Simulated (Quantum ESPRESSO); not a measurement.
# Atoms in Nb₃Ga

Nb₃Ga (space group Pm3̄n, No. 223), a = 5.081 Å. This is the relaxed structure, by LDA in Quantum ESPRESSO.

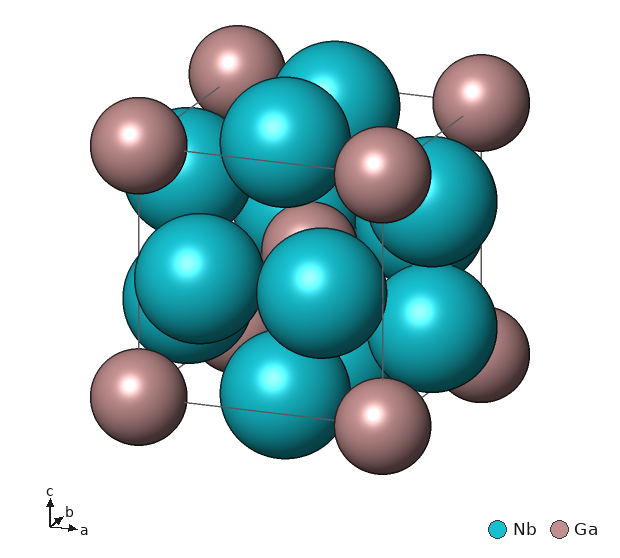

Balls are drawn so that nearest neighbours touch.

Around each Nb lie two Nb, in a straight line, 2.54 Å away. Around each Ga lie twelve Nb, at the corners of a distorted icosahedron, 2.84 Å away.

With 2 formula units in a cell of 131.2 Å³ the density is 8.82 g/cm³.

Cost of the run (Quantum ESPRESSO's pw.x, cell relaxation, LDA, Nb3Ga, 8 atoms, k-mesh 6×6×6, cutoff 1115.7 eV): 6 min of wall time on 4 MPI ranks of Arm Neoverse V1, shared host.

[This study's Quantum ESPRESSO runs used version 7.5.]
